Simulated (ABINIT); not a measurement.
# BeS (F-43m): G0W0 in ABINIT against the bands in the screening, part 2 of 2

Wanted: the cheapest bands in the screening that holds the gap of BeS (F-43m).

ABINIT 10.8.3; PBE and many-body steps on it, plane waves. Known limits of the many-body steps: not at the basis limit; coarse k mesh.

So far. Step 2 (Screening, 4×4×4 mesh, 13 bands, screening to 130.6 eV): Local fields lower ε∞ by 14 %. On a Γ-centred mesh this coarse the value itself is usually too large, while a short band sum pulls it down. Step 3 (13 bands): The gap on the mesh goes from 3.11 eV to 4.50 eV, a correction of +1.39 eV.

The database entry behind the starting cell differs from later determinations by our own check (0.1 to 0.3 % short, probably kX units), so it need not match the best structure at ambient conditions.

## Step 5: 26 bands

This step: G0W0 on PBE, plane waves, norm-conserving pseudopotentials.

run.abi

```
acell 3*1.0 Angstrom
rprim 
  0.000000000000 2.425000000000 2.425000000000
  2.425000000000 -0.000000000000 2.425000000000
  2.425000000000 2.425000000000 -0.000000000000
ntypat 2
znucl 4 16
natom 2
typat 1 2
xred 
  0.000000000000 0.000000000000 0.000000000000
  0.250000000000 0.250000000000 0.250000000000
pp_dirpath "pseudos"
pseudos "Be.upf, S.upf"
ecut 38
ngkpt 4 4 4
nshiftk 1
shiftk 0 0 0
kptopt 1
chksymbreak 0
istwfk *1
occopt 1
irdwfk 1
optdriver 4
nband 26
gwcalctyp 0
ecutsigx 38
symsigma 1
nkptgw 2
kptgw 
  0.0000000000 0.0000000000 0.0000000000
  0.5000000000 0.5000000000 0.0000000000
bdgw 
  3 8
  4 7
ecuteps 4.8
irdscr 1
ppmodel 1
indata_prefix "in"
outdata_prefix "out"
tmpdata_prefix "tmp"
```

Launch:

```bash
$ OMP_NUM_THREADS=1 mpirun -n 4 abinit run.abi > log
```

Output:

```text
.Version 10.8.3 of ABINIT. v10.8.2 released Aug 2026.

 Symmetries : space group F-4 3 m (#216); Bravais cF (face-center cubic)
[... echo of the input left out ...]
== DATASET  1 ==================================================================
-   mpi_nproc: 4, omp_nthreads: 1 (-1 if OMP is not activated)

--- !DatasetInfo
iteration_state: {dtset: 1, }
dimensions: {natom: 2, nkpt: 8, mband: 26, nsppol: 1, nspinor: 1, nspden: 1, mpw: 2180, }
cutoff_energies: {ecut:  38.0, pawecutdg:  -1.0, }
electrons: {nelect:   1.00000000E+01, charge:   0.00000000E+00, occopt:   1.00000000E+00, tsmear:   1.00000000E-02, }

 SIGMA: Calculation of the GW corrections

 Based on a program developped by R.W. Godby, V. Olevano, G. Onida, and L. Reining.
 Incorporated in ABINIT by V. Olevano, G.-M. Rignanese, and M. Torrent.
.Using double precision arithmetic ; gwpc =  8

[... cell and pseudopotentials left out ...]
--------------------------------------------------------------------------------

 ==== K-mesh for the wavefunctions ====
 Number of points in the irreducible wedge :     8
[... list of points left out ...]
 Together with 24 symmetry operations and time-reversal symmetry
 yields    64 points in the full Brillouin Zone.

 ==== Q-mesh for screening function ====
 Number of points in the irreducible wedge :     8
[... list of points left out ...]
 Together with 24 symmetry operations and time-reversal symmetry
 yields    64 points in the full Brillouin Zone.

 vcoul_init : cutoff-mode = AUXILIARY_FUNCTION
 q-points for optical limit:   1
     1)      0.000010    0.000020    0.000030
 setmesh: FFT mesh size selected  =    36x   36x   36
          total number of points  =        46656

 Number of electrons calculated from density =   10.0000; Expected =   10.0000
[...]
number of omega for Sigma on real axis              0
 max omega for Sigma on real axis  [eV]           0.00
 zcut for avoiding poles [eV]                     0.10

 EPSILON^-1 parameters (SCR file):
 dimension of the eps^-1 matrix on file            113
 dimension of the eps^-1 matrix used               113
 number of plane-waves for wavefunctions          2109
 number of bands                                    26
 number of q-points in IBZ                           8
 number of frequencies                               2
 number of real frequencies                          1
 number of imag frequencies                          1

 matrix elements of self-energy operator (all in [eV])

 Perturbative Calculation

--- !SelfEnergy_ee
iteration_state: {dtset: 1, }
kpoint     : [   0.000,    0.000,    0.000, ]
spin       : 1
KS_gap     :    5.664
QP_gap     :    7.501
Delta_QP_KS:    1.837
data: !SigmaeeData |
     Band     E0 <VxcDFT>   SigX SigC(E0)      Z dSigC/dE  Sig(E)    E-E0       E
        3   3.822 -13.734 -16.694   2.264   0.798  -0.253 -14.289  -0.556   3.266
        4   3.822 -13.734 -16.694   2.264   0.798  -0.253 -14.289  -0.556   3.266
        5   3.822 -13.734 -16.694   2.264   0.798  -0.253 -14.289  -0.556   3.266
[...]
--- !SelfEnergy_ee
iteration_state: {dtset: 1, }
kpoint     : [   0.500,    0.500,    0.000, ]
spin       : 1
KS_gap     :    5.752
QP_gap     :    7.250
Delta_QP_KS:    1.498
data: !SigmaeeData |
     Band     E0 <VxcDFT>   SigX SigC(E0)      Z dSigC/dE  Sig(E)    E-E0       E
[...]
6   6.935  -9.342  -5.026  -3.438   0.828  -0.208  -8.616   0.726   7.662
        7   8.740 -10.497  -5.690  -3.552   0.822  -0.217  -9.465   1.032   9.772

== END DATASET(S) ==============================================================
================================================================================

 -outvars: echo values of variables after computation  --------
           etotal      0.0000000000E+00
            nband          26
             nkpt           8
          spgroup         216
 [... the other variables as echoed above ...]

 Calculation completed.
```

Run time: 2.5 s. Hardware: 4 MPI ranks of Arm Neoverse V1, shared host; peak memory 0.11 GiB.

Numbers from this step:

- G0W0 gap on the points computed: 4.396 eV
- starting gap on the mesh: 3.113 eV
- k of the valence top: 0, 0, 0
- k of the conduction bottom: 0.5, 0.5, 0
- Z at the valence top: 0.798
- Z at the conduction bottom: 0.828
- least direct G0W0 gap on the computed points: 7.251 eV

Against the run before, the gap moves by −0.106 eV.

## Step 6: Screening, 4×4×4 mesh, 54 bands, screening to 130.6 eV

This step: RPA screening on PBE, plane waves, norm-conserving pseudopotentials.

Edit run.abi of step 5 so:

```diff
@@ -23,17 +23,8 @@
 irdwfk 1
-optdriver 4
-nband 26
-gwcalctyp 0
-ecutsigx 38
-symsigma 1
-nkptgw 2
-kptgw 
-  0.0000000000 0.0000000000 0.0000000000
-  0.5000000000 0.5000000000 0.0000000000
-bdgw 
-  3 8
-  4 7
+optdriver 3
+nband 54
 ecuteps 4.8
-irdscr 1
-ppmodel 1
+inclvkb 2
+awtr 1
+symchi 1
 indata_prefix "in"
```

Output:

```text
.Version 10.8.3 of ABINIT. v10.8.2 released Aug 2026.

 Symmetries : space group F-4 3 m (#216); Bravais cF (face-center cubic)
[... echo of the input left out ...]
== DATASET  1 ==================================================================
-   mpi_nproc: 4, omp_nthreads: 1 (-1 if OMP is not activated)

--- !DatasetInfo
iteration_state: {dtset: 1, }
dimensions: {natom: 2, nkpt: 8, mband: 54, nsppol: 1, nspinor: 1, nspden: 1, mpw: 2180, }
cutoff_energies: {ecut:  38.0, pawecutdg:  -1.0, }
[...]
--------------------------------------------------------------------------------
[... chi0 elements left out ...]
 For q-point:  0.000010 0.000020 0.000030
  dielectric constant =   5.7453
  dielectric constant without local fields =   6.6453

  Average fulfillment of the sum rule on Im[epsilon] for q-point    1 :     71.76  [%]
[... wings left out ...]
  q-point number  2        q = ( 0.250000, 0.000000, 0.000000) [r.l.u.]
--------------------------------------------------------------------------------
[... chi0 elements left out ...]
  Average fulfillment of the sum rule on Im[epsilon] for q-point    2 :     81.10  [%]

 [... 6 further q-points ...]
```

Wall time 4.8 s (4 MPI ranks); peak memory 0.42 GiB.

Numbers from this step:

```yaml
eps_infinity_with_local_fields_on_this_mesh_along_the_program_s_q_direction: 5.745
the_same_without_local_fields: 6.645
plasma_frequency: 21.99 eV
plane_waves_in_the_screening_matrix: 113
```

## Step 7: 54 bands

This step: G0W0 on PBE, plane waves, norm-conserving pseudopotentials.

Edit run.abi of step 6 so:

```diff
@@ -23,8 +23,17 @@
 irdwfk 1
-optdriver 3
-nband 54
+optdriver 4
+nband 26
+gwcalctyp 0
+ecutsigx 38
+symsigma 1
+nkptgw 2
+kptgw 
+  0.0000000000 0.0000000000 0.0000000000
+  0.5000000000 0.5000000000 0.0000000000
+bdgw 
+  3 8
+  4 7
 ecuteps 4.8
-inclvkb 2
-awtr 1
-symchi 1
+irdscr 1
+ppmodel 1
 indata_prefix "in"
```

Output:

```text
.Version 10.8.3 of ABINIT. v10.8.2 released Aug 2026.

 Symmetries : space group F-4 3 m (#216); Bravais cF (face-center cubic)
[... echo of the input left out ...]
== DATASET  1 ==================================================================
-   mpi_nproc: 4, omp_nthreads: 1 (-1 if OMP is not activated)

--- !DatasetInfo
iteration_state: {dtset: 1, }
dimensions: {natom: 2, nkpt: 8, mband: 26, nsppol: 1, nspinor: 1, nspden: 1, mpw: 2180, }
cutoff_energies: {ecut:  38.0, pawecutdg:  -1.0, }
[...]
Band     E0 <VxcDFT>   SigX SigC(E0)      Z dSigC/dE  Sig(E)    E-E0       E
[...]
6   6.935  -9.342  -5.026  -3.514   0.827  -0.209  -8.679   0.663   7.598
        7   8.740 -10.497  -5.690  -3.635   0.821  -0.218  -9.534   0.963   9.703

== END DATASET(S) ==============================================================
================================================================================

 -outvars: echo values of variables after computation  --------
           etotal      0.0000000000E+00
            nband          26
             nkpt           8
          spgroup         216
 [... the other variables as echoed above ...]

 Calculation completed.
```

Run time: 2.6 s. Hardware: 4 MPI ranks; peak memory 0.11 GiB.

This step gave:

- G0W0 gap on the points computed: 4.379 eV
- starting gap on the mesh: 3.113 eV
- k of the valence top: 0, 0, 0
- k of the conduction bottom: 0.5, 0.5, 0
- least direct G0W0 gap on the computed points: 7.237 eV

Against the run before, the gap moves by −0.017 eV.

## Step 8: Side by side

Times are wall times on 4 MPI ranks of Arm Neoverse V1, shared host, good to a factor of about two. A run's time includes the screening step that it read.

```
     run   mesh  bands  screening cutoff (eV)  DFT gap (eV)  gap on the mesh (eV)  direct (eV)  ε∞ used   time
13 bands  4×4×4     26                  130.6         3.113                 4.502        7.341     5.68  4.9 s
26 bands  4×4×4     26                  130.6         3.113                 4.396        7.251     5.73  5.7 s
54 bands  4×4×4     26                  130.6         3.113                 4.379        7.237     5.75  7.4 s
```

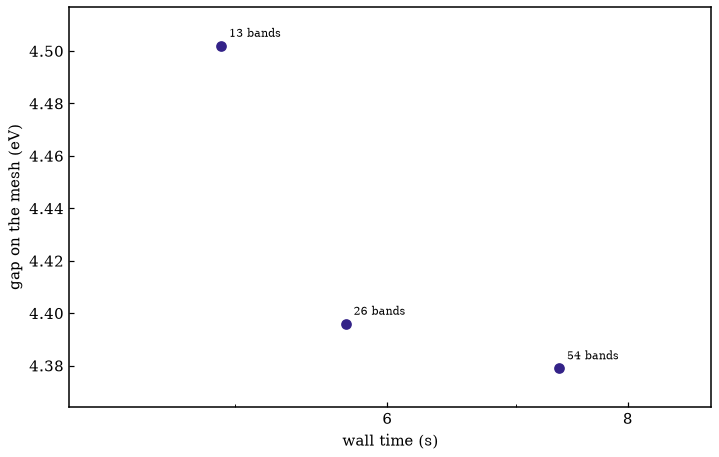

Result against wall time.

## Step 9: Results

| Property | Result |
| --- | --- |
| 13 bands | 4.502 eV |
| 26 bands | 4.396 eV |
| 54 bands | 4.379 eV |
| known limits | not at the basis limit; coarse k mesh |

In words: The setting moved: bands in the screening. From 13 bands to 54 bands the gap moves by −0.12 eV. The last step still moves it by −0.017 eV. Bands and screening cutoff are coupled, so a series along one setting does not show full convergence. Bands and cutoff are finite, so the gap is not at the basis limit. The miss can reach some tenths of an eV and take either sign; the mesh is an error of its own. In the G0W0 runs levels were corrected at 2 k points alone, so a gap called «on the mesh» is the least over those, and an edge elsewhere would be missed. The 4×4×4 mesh is coarse for this cell, which bears on the long-range parts of exchange and screening.

[Paths, hosts, dates, memory and timing lines, banners, echoed tables and standing remarks are left out of the program output.]

[Logs are printed without paths, hosts, clocks, repeated set-up lines and the standing remarks that a program may print on its own settings, such as how far it seeks lower states.]

[Runs of the session that timed out or met a known fault of the program may be left out.]

[Hosts, paths, dates, database ids (printed as entryN), source tags and the programs' standing remarks are cut or masked in the printed files.]

[G0W0 gaps are taken among the corrected bands and points alone; a level outside them can change the order at an edge.]

[Where the unnamed code stands beside ABINIT at settings called matched, ABINIT's density can come from a denser mesh and the files from another edition; pairs whose starting gaps differed by over 0.03 eV were left out, so agreement reads better than it is.]
